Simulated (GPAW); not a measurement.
**Cost against accuracy in the optics of CuO (Tenorite)**

Aim: to see which settings the spectrum of CuO (Tenorite) depends on, and what each costs.

Method: DFT, PBE, plane-wave PAW (GPAW data sets), scalar-relativistic, RPA, optical limit, in GPAW 26.7.0.

### 1. Starting point

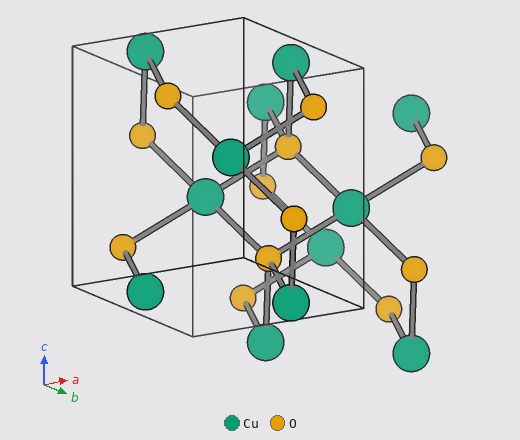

The cell as given, from a free direction (copper teal, oxygen orange). 1×2×1 cells are drawn. This picture shows the conventional cell, with its axes. Some periodic images of atoms are drawn too.

Coordinates:

```cif
data_structure
_symmetry_space_group_name_H-M 'C2/c'
_symmetry_Int_Tables_number 15
_cell_length_a 4.6837
_cell_length_b 3.4226
_cell_length_c 5.1288
_cell_angle_alpha 90.000
_cell_angle_beta 99.540
_cell_angle_gamma 90.000
_cell_volume 81.08
loop_
_atom_site_label
_atom_site_type_symbol
_atom_site_symmetry_multiplicity
_atom_site_Wyckoff_symbol
_atom_site_fract_x
_atom_site_fract_y
_atom_site_fract_z
_atom_site_occupancy
Cu1 Cu 4 c 0.25000 0.75000 0.50000 1
O1 O 4 e 0.50000 0.08160 0.75000 1
```

### 2. Ground state

The self-consistent density comes first; it also tells whether there is a gap, which decides the occupations and the need for a Drude term.

This step: DFT, PBE, plane-wave PAW (GPAW data sets), scalar-relativistic, ground state (GPAW 26.7.0).

The input, gs.py:

```python
from ase import Atoms
from ase.dft.bandgap import bandgap
from gpaw import GPAW, PW, FermiDirac

atoms = Atoms(['Cu', 'Cu', 'O', 'O'],
              cell=[[2.341850000000, -1.711300000000, 0.000000000000],
                    [2.341850000000, 1.711300000000, 0.000000000000],
                    [-0.850027426800, 0.000000000000, 5.057869394700]],
              scaled_positions=[[0.500000000000, 0.000000000000, 0.500000000000],
                                [0.000000000000, 0.500000000000, 0.000000000000],
                                [0.418400000000, 0.581600000000, 0.750000000000],
                                [0.581600000000, 0.418400000000, 0.250000000000]],
              pbc=[True, True, True])
atoms.calc = GPAW(mode=PW(500), xc='PBE', kpts={'size': (8, 8, 5), 'gamma': True},
                  occupations=FermiDirac(0.05), maxiter=150, txt='gs.txt')
print('energy (eV)', atoms.get_potential_energy())
print('Fermi level (eV)', atoms.calc.get_fermi_level())
print('valence electrons', atoms.calc.get_number_of_electrons())
print('gap (eV)', bandgap(atoms.calc, output=None)[0])
print('direct gap (eV)', bandgap(atoms.calc, direct=True, output=None)[0])
atoms.calc.write('gs.gpw')
```

The run is started by

```sh
OMP_NUM_THREADS=1 python gs.py
```

Numbers of over 12 decimals in the logs are rounded to 6 here.

The program printed:

```text
__  _  _
 | _ |_)|_||  |
 |__||  | ||/\| - 26.7.0

Versions:
  Python: 3.12.14
  ASE:    3.29.0
  Numpy:  2.5.5
  Scipy:  1.18.1
  Libxc:  7.0.0

Input parameters:
  mode=PW(ecut=500.0),
  kpts=MonkhorstPack(size=(8, 8, 5), gamma=True),
  maxiter=150,
  occupations=Occupations(name='fermi-dirac', width=0.05, fixmagmom=False),
  xc=XC(name='PBE')

Diagonalizing LCAO Hamiltonian
Converting LCAO to pw mode

          O

[...]
| band index |      eig [eV] | occ [0-2] |
|          0 |       -13.430 |     2.000 |
|        ... |               |           |
|          8 |         3.481 |     2.000 |
|          9 |         3.570 |     2.000 |
[...]
|         23 |        23.264 |     0.000 |
|         24 |        23.496 |     0.000 |

No gap
No difference between direct/indirect transitions

--- standard output ---
energy (eV) -18.866600
Fermi level (eV) 6.563777
valence electrons 34.0
gap (eV) 0.0
direct gap (eV) 0.0
[key lines of the parts left out:]
Converged in 11 steps
Free energy:     -18.875271
dipole moment: (-8.310494, 0.000000, -10.964263)  # |e|*Ang
```

Run time: 65 s. Hardware: 1 thread of Arm Neoverse V2, shared host; peak memory 0.24 GiB.

This run has no spin polarisation, although Cu can carry a moment.

Numbers from this step:

| Item | Value |
| --- | --- |
| energy | -18.87 eV |
| Fermi energy | 6.564 eV |
| electrons | 34 |

There are states at the Fermi level within the smearing, so the occupations stay smeared and the carriers get a Drude term.

### 3. Bands for the response

The response needs many more empty bands than the density does.

This step: DFT, PBE, plane-wave PAW (GPAW data sets), scalar-relativistic, bands at fixed density (GPAW 26.7.0).

The input, nscf.py:

```python
from ase.dft.bandgap import bandgap
from gpaw import GPAW, FermiDirac

calc = GPAW('gs.gpw').fixed_density(kpts={'size': (11, 11, 6), 'gamma': True}, nbands=45, convergence={'bands': 39},
                                    occupations=FermiDirac(0.05), txt='nscf.txt')
print('gap (eV)', bandgap(calc, output=None)[0])
print('direct gap (eV)', bandgap(calc, direct=True, output=None)[0])
print('top band over the Fermi level (eV)', min(calc.get_eigenvalues(kpt=k)[38] for k in range(len(calc.get_ibz_k_points()))) - calc.get_fermi_level())
calc.write('full.gpw', mode='all')
```

The run is started by

```sh
OMP_NUM_THREADS=1 python nscf.py
```

The program printed:

```text
Diagonalizing LCAO Hamiltonian
Converting LCAO to pw mode
convergence criteria:
- Maximum integral of absolute [eigenst]ate change: 4e-08 eV^2 / valence electron
maximum number of iterations: 150

SCF iterations
|iter     |      energy | eigst |  dens |
|iter:   1||             | +3.09 |       |
|iter:   2||             | +1.68 |       |
|iter:   3||             | +0.73 |       |
[...]
|iter:  11||             | -6.61 |       |
|iter:  12||             | -7.34 |       |
|iter:  13||             | -7.88c|       |
SCF steps: 13
  __  _  _
 | _ |_)|_||  |
 |__||  | ||/\| - 26.7.0

Versions:
  Python: 3.12.14
  ASE:    3.29.0
  Numpy:  2.5.5
  Scipy:  1.18.1
  Libxc:  7.0.0

Input parameters:
  mode=PW(ecut=500.0),
  convergence={'bands': 39},
  gpts=array([15, 15, 27]),
  kpts=MonkhorstPack(size=(11, 11, 6), gamma=True),
  maxiter=150,
  nbands=45,
  occupations=Occupations(name='fermi-dirac', width=0.05, fixmagmom=False),
  parallel={},
  xc=XC(name='PBE')

--- standard output ---
gap (eV) 0.0
direct gap (eV) 0.0
top band over the Fermi level (eV) 30.207128
```

The job ended after 4.6 min (1 thread; peak memory 0.53 GiB).

### 4. Dielectric function, RPA

Local fields let the induced charge screen the field inside the cell, which as a rule lowers ε, most along directions where the density is uneven.

This step: DFT, PBE, plane-wave PAW (GPAW data sets), scalar-relativistic, RPA, optical limit (GPAW 26.7.0).

The input, df.py:

```python
from gpaw.response.df import DielectricFunction

df = DielectricFunction('full.gpw', frequencies={'type': 'nonlinear', 'domega0': 0.03, 'omega2': 8},
                        ecut=60,
                        eta=0.2,
                        nbands=39,
                        rate=0.1,
                        txt='df.txt')
for direction in ['x', 'y', 'z']:
    df.get_dielectric_function(xc='RPA', direction=direction, filename=f'df_{direction}.csv')
```

The run is started by

```sh
OMP_NUM_THREADS=1 python df.py
```

The program printed:

```text
Using integrator: PointIntegrator
NonLinearFrequencyDescriptor(from 0.000 to 57.067 eV, 482 points)
Nonperiodic BCs:  [False False False]
Using integrator: PointIntegrator
NonLinearFrequencyDescriptor(from 0.000 to 57.067 eV, 482 points)
Nonperiodic BCs:  [False False False]
Using integrator: PointIntegrator

Calculating chi0 body with:
    Ground state adapter containing:
    Number of spins: 1
    Number of kpoints: 726
    Number of irreducible kpoints: 364
    Number of completely occupied states: 16
    Number of partially occupied states: 18

[...]
Integral kind: spectral function wings

Calculating drude chi0 with:
    Number of frequency points:482
    Plasma frequency decay rate: 0.1 eV

    Ground state adapter containing:
    Number of spins: 1
    Number of kpoints: 726
    Number of irreducible kpoints: 364
    Number of completely occupied states: 16
    Number of partially occupied states: 18

Symmetries of q_c:
    Direct symmetries (Uq -> q): 2
    Indirect symmetries (TUq -> q): 0
In total 2 allowed symmetries.

364 groups of equivalent kpoints. 49.862259% reduction.

Integral kind: intraband
Plasma frequency:
[[4.31-0.j   0.  -0.01j 0.  +3.49j]
 [0.  -0.01j 2.3 -0.j   0.  +0.j  ]
 [0.  +3.49j 0.  +0.j   4.65-0.j  ]]
```

Elapsed: 41 s, on 1 thread; peak memory 0.29 GiB.

The Im ε has structure finer than the step of the table below, so its rows give means over 2 eV, whole bins alone (the curve runs from 0.305 to 21.9 eV). Peaks (eV: height): E ∥ x 5.9: 4.16; E ∥ y 1.9: 5.52, 6.5: 4.94, 11.0: 2.56; E ∥ z 1.9: 11.8, 4.7: 3.66, 10.9: 2.89.

Sum at mesh points, not converged in k. Im ε against photon energy; means over each step:

```tsv
photon energy (eV)	E ∥ x	E ∥ y	E ∥ z
2	6.16	4.72	8.87
4	1.91	2.55	3.17
6	3.85	4.57	3.13
8	2.70	2.59	2.26
10	1.71	2.07	1.89
12	2.01	2.16	2.38
14	2.09	1.62	1.56
16	1.65	1.50	1.45
18	1.16	1.13	1.37
20	1.01	0.933	1.17
```

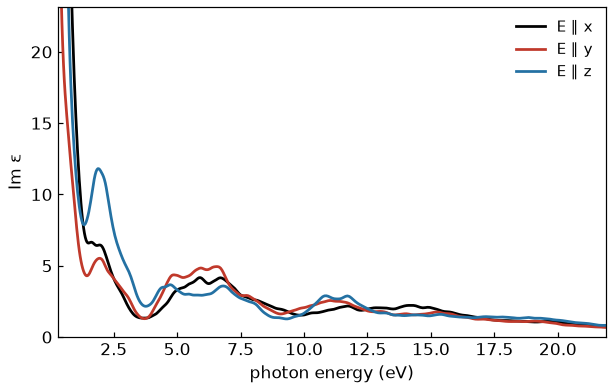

Im ε, plotted against photon energy.

### 5. ALDA kernel

ALDA on top of RPA lets exchange and correlation respond too.

This step: DFT, PBE, plane-wave PAW (GPAW data sets), scalar-relativistic, linear-response TDDFT with the ALDA kernel, optical limit (GPAW 26.7.0).

df.py: that of step 4 with these lines changed.

```diff
@@ -9,2 +9,2 @@
 for direction in ['x', 'y', 'z']:
-    df.get_dielectric_function(xc='RPA', direction=direction, filename=f'df_{direction}.csv')
+    df.get_dielectric_function(xc='ALDA', direction=direction, filename=f'df_{direction}.csv')
```

The run is started by

```sh
OMP_NUM_THREADS=1 python df.py
```

The program printed:

```text
Using integrator: PointIntegrator
NonLinearFrequencyDescriptor(from 0.000 to 57.067 eV, 482 points)
Nonperiodic BCs:  [False False False]
Using integrator: PointIntegrator
NonLinearFrequencyDescriptor(from 0.000 to 57.067 eV, 482 points)
Nonperiodic BCs:  [False False False]
Using integrator: PointIntegrator

Calculating chi0 body with:
    Ground state adapter containing:
    Number of spins: 1
    Number of kpoints: 726
    Number of irreducible kpoints: 364
    Number of completely occupied states: 16
    Number of partially occupied states: 18

[...]
Integral kind: spectral function wings

Calculating drude chi0 with:
    Number of frequency points:482
    Plasma frequency decay rate: 0.1 eV

    Ground state adapter containing:
    Number of spins: 1
    Number of kpoints: 726
    Number of irreducible kpoints: 364
    Number of completely occupied states: 16
    Number of partially occupied states: 18

Symmetries of q_c:
    Direct symmetries (Uq -> q): 2
    Indirect symmetries (TUq -> q): 0
In total 2 allowed symmetries.

364 groups of equivalent kpoints. 49.862259% reduction.

Integral kind: intraband
Plasma frequency:
[[4.31-0.j   0.  -0.01j 0.  +3.49j]
 [0.  -0.01j 2.3 -0.j   0.  +0.j  ]
 [0.  +3.49j 0.  +0.j   4.65-0.j  ]]
```

Elapsed: 46 s, on 1 thread; peak memory 0.53 GiB.

The runs together, line E ∥ x. The Im ε, E ∥ x by photon energy; read off at these points:

```tsv
photon energy (eV)	base run	ALDA kernel
1.0	15.8	15.9
2.0	6.42	6.46
3.0	2.38	2.39
4.0	1.46	1.48
5.0	3.30	3.35
6.0	4.07	4.13
6.7	4.15	4.23
7.0	3.82	3.84
8.0	2.62	2.60
9.0	1.97	1.97
10.0	1.55	1.57
11.0	1.90	1.96
12.0	1.99	2.05
13.0	2.05	2.12
14.0	2.19	2.27
14.2	2.22	2.29
15.0	2.05	2.11
16.0	1.64	1.68
17.0	1.34	1.38
18.0	1.15	1.19
19.0	1.06	1.12
20.0	1.06	1.07
21.0	0.884	0.881
```

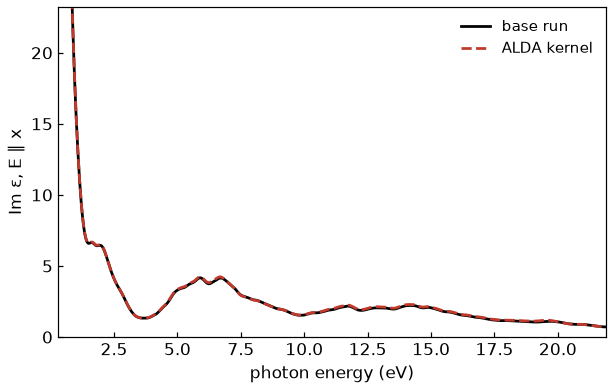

Im ε, E ∥ x against photon energy.

### 6. What came out

What this shows: The carriers' damping of 0.1 eV is typed, not computed; it shapes the response at the lowest energies. The run has no spin polarisation; magnetic order or correlation, untested here, could change the spectrum. In this version of GPAW the matrix elements of the optical limit are incomplete, which can lower ε − 1 by up to a tenth where first-row anions or d states rule, and shift it by more in d metals. GPAW's carrier term has the form −ωp²/(ω + i·rate)², which damps like twice the rate and fails at low energy, so the curves leave the lowest energies out. In the base run the sum runs over mesh points 0.21 Å⁻¹ apart with no interpolation, so peaks are partly noise of the mesh, and the Drude plasma energy, a sum over the Fermi surface, isn't converged.

[Machine, clock and banner lines and Python warnings are left out of the logs.]

[Logs are printed without paths, hosts, clocks, repeated set-up lines and the standing remarks that a program may print on its own settings, such as how far it seeks lower states.]

[Hosts, paths, dates, database ids (printed as entryN), source tags and the programs' standing remarks are cut or masked in the printed files.]
